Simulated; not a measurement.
**Li2Ca(111) (Fd-3m bulk, 8 atomic planes (those closer than 0.6 Å count as one), 8 Å, Ca-terminated) with one Pb in place of Ca per surface cell (the only one of its kind in that plane of the cell): images, spectra and barriers**

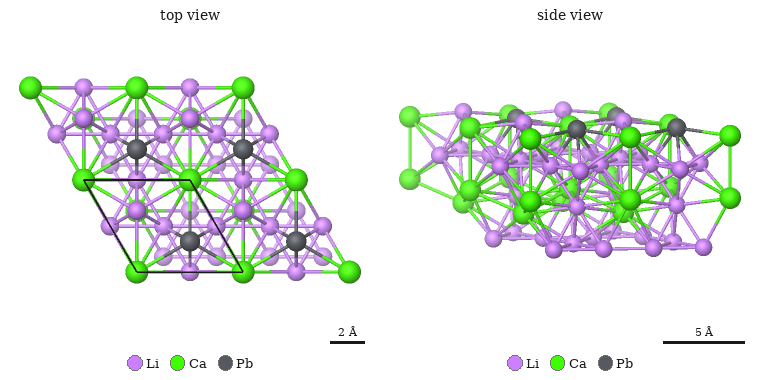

The relaxed structure from above and from the side.

Theory: DFT PBE, scalar-relativistic, plane waves, PAW. Cutoff 420 eV, 12 × 12 k-points, Gaussian smearing 0.1 eV, dipole correction. The slab is a cut without reconstruction beyond its cell, at the source's lattice constants, with its lower half held fixed and the rest relaxed. The defects repeat every 6.3 Å and interact, so states at the Fermi level and the work function belong to this dense array. No spin polarisation. Spin–orbit coupling is left out; with Pb it can shift levels and gaps. The run warns that the functional's potential is rough in the thin density of the vacuum, where the tip is; weak contrasts and barriers may feel it.

The STM signal is simulated in the Tersoff–Hamann approximation. Bias windows are sharp sums over the levels of the k mesh.

```yaml
crystal:
  lattice:
    - [6.26214, 0.00000, 0.00000]
    - [-3.13107, 5.42317, 0.00000]
    - [0.00000, 0.00000, 28.30865]
  atoms:
    - { symbol: Li, position: [0.83333, 0.16667, 0.35325] }
    - { symbol: Li, position: [0.33333, 0.16667, 0.35325] }
    - { symbol: Li, position: [0.83333, 0.66667, 0.35325] }
    - { symbol: Ca, position: [0.33333, 0.66667, 0.42098] }
    - { symbol: Li, position: [0.66667, 0.33333, 0.44356] }
    - { symbol: Ca, position: [0.00000, 0.00000, 0.46613] }
    - { symbol: Li, position: [0.50151, 0.49849, 0.53166] }
    - { symbol: Li, position: [0.99698, 0.49849, 0.53166] }
    - { symbol: Li, position: [0.50151, 0.00302, 0.53166] }
    - { symbol: Ca, position: [0.00000, 0.00000, 0.60490] }
    - { symbol: Li, position: [0.33333, 0.66667, 0.62314] }
    - { symbol: Pb, position: [0.66667, 0.33333, 0.61535] }
```

### 1. One image

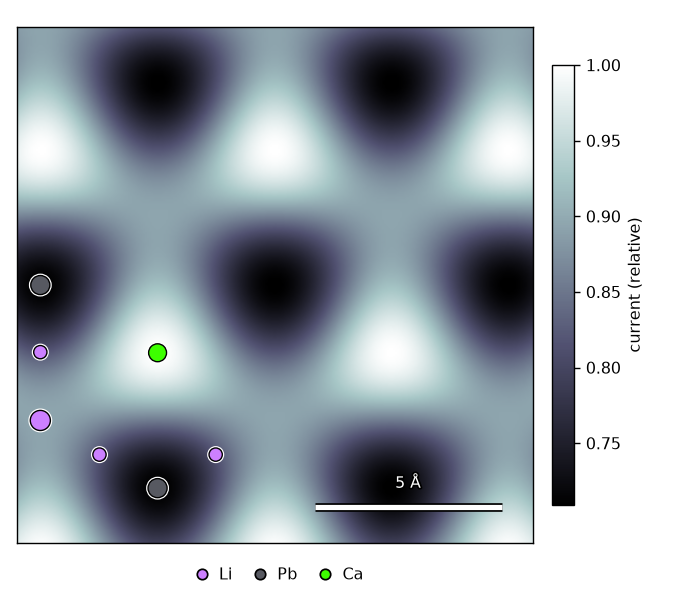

Constant-height image 5.0 Å above the topmost atom of this surface, sample bias +1.50 V. The atoms seen from above are drawn over one corner (deeper ones smaller).

**Assign the bright and dark features to the surface structure.**

The brightest spots lie over the Ca atoms 0.5 Å below the top plane, with weaker maxima over the top Li atoms; the darkest points are over the Pb dopant. The brightest point carries 1.4 times the current of the darkest.

### 2. Approach curves

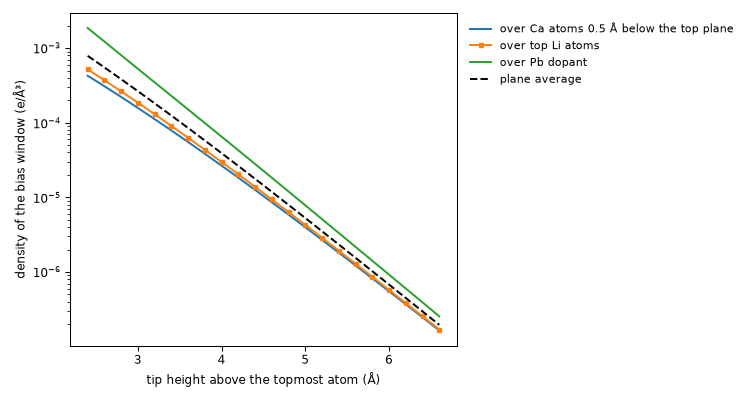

Approach curves over this surface at a sample bias of −0.50 V.

**Estimate the decay constant and the apparent barrier, and compare with the vacuum level, which the run puts 3.48 eV above zero bias.**

Near 4 Å the plane average falls as exp(−1.96 z/Å), a factor of 7.1 per ångström, which gives an apparent barrier of 3.7 eV (0.952 eV Å² times the slope squared). The curve is still bending at 4 Å, since the potential hasn't yet risen to the vacuum level: further out the slope reaches 2.07 per Å, an apparent barrier of 4.1 eV. That far value is above 3.48 eV. At 4 Å the 0.25 eV of states nearest the highest filled state carry 76 % of the density.

### 3. Bias series

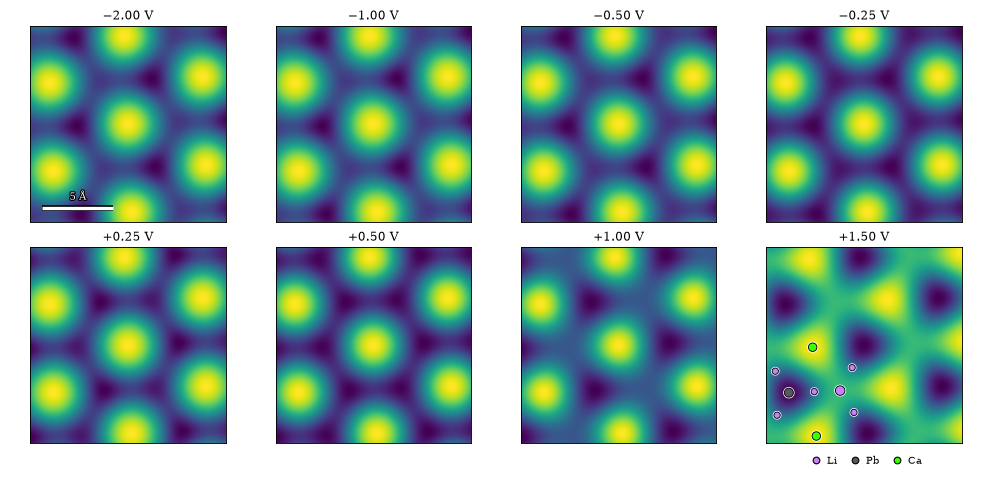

Constant-current images of this surface at 8 sample biases, each on its own colour scale; the last has the atoms seen from above drawn over one corner (deeper ones smaller).

**How do the images change with bias?**

```json
{"bias": "−2.00 V", "set point (e/Å³)": "9.2 × 10⁻⁵", "corrugation": "42 pm", "brightest over": "Pb dopant"}
{"bias": "−1.00 V", "set point (e/Å³)": "7.3 × 10⁻⁵", "corrugation": "48 pm", "brightest over": "Pb dopant"}
{"bias": "−0.50 V", "set point (e/Å³)": "3.9 × 10⁻⁵", "corrugation": "45 pm", "brightest over": "Pb dopant"}
{"bias": "−0.25 V", "set point (e/Å³)": "3.0 × 10⁻⁵", "corrugation": "46 pm", "brightest over": "Pb dopant"}
{"bias": "+0.25 V", "set point (e/Å³)": "1.8 × 10⁻⁵", "corrugation": "45 pm", "brightest over": "Pb dopant"}
{"bias": "+0.50 V", "set point (e/Å³)": "5.0 × 10⁻⁵", "corrugation": "33 pm", "brightest over": "Pb dopant"}
{"bias": "+1.00 V", "set point (e/Å³)": "1.1 × 10⁻⁴", "corrugation": "18 pm", "brightest over": "Pb dopant"}
{"bias": "+1.50 V", "set point (e/Å³)": "3.2 × 10⁻⁴", "corrugation": "29 pm", "brightest over": "Ca atoms 0.5 Å below the top plane"}
```

The slab has states at the Fermi level, so this model gives a current down to small biases. Its work function (top face) is 3.48 eV.

Time and hardware: of two timed runs behind this (inputs of 12 atoms), the shorter took 51 s of wall time and the longer 54 s, on 2 threads of Intel Xeon 6975P-C (Granite Rapids). For example: PBE relaxation, 51 s. Launch command: `dft run input.yaml --threads 2 --pin off --max-ram 4423MiB --backend cpu --events-out ev --progress --plain --runs-dir out`. The hosts were shared with other jobs. The program was a development build.
